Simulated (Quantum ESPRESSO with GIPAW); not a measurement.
# ScF₃: ¹⁹F shift tensor and powder pattern

ScF₃ (space group Pnma, No. 62). The magnetic shielding tensors come from a GIPAW calculation (PBEsol, Quantum ESPRESSO), after the atoms had been relaxed in the given cell. The plot shows what one of the F sites, F(2), would give in a powder that doesn't spin, from the shielding tensor alone; couplings to other nuclei are left out, and 6.4 ppm of broadening is added. No reference line is used, so all values count from the isotropic shift.

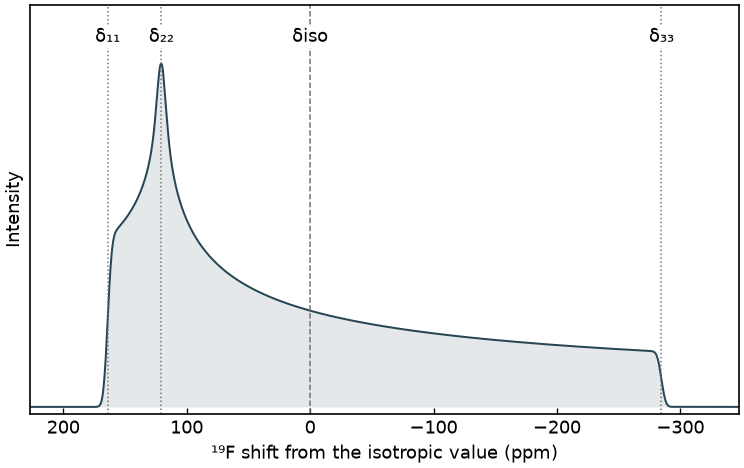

## Exercises

1. At which shifts do the tensor's principal values lie?
2. Where would the line stand under fast magic-angle spinning?
3. How large is the span?

## Answers

1. 164.1, 120.6 and −284.7 ppm: the two ends and the peak between them.
2. At zero, their mean.
3. 448.8 ppm.

F(2) has two Sc at 1.99 to 2.02 Å. NMR of ScF₃ has been measured on another structure (Pm3̄m).

Wall times in the study that this comes from, which may hold more runs than are used here (PBEsol, ScF3, 16 atoms, k-mesh 3×3×3, cutoff 60 Ry), all on 4 MPI ranks of Arm Neoverse V1, shared host:

| program | run | wall time |
| --- | --- | --- |
| Quantum ESPRESSO | SCF | 2.4 min |
| Quantum ESPRESSO's gipaw.x | NMR shieldings | 22 min |

Each time is that of one step. Some steps read the files of earlier runs, which need not all be listed here.

[This study's Quantum ESPRESSO runs used a patched development version (8.0dev).]
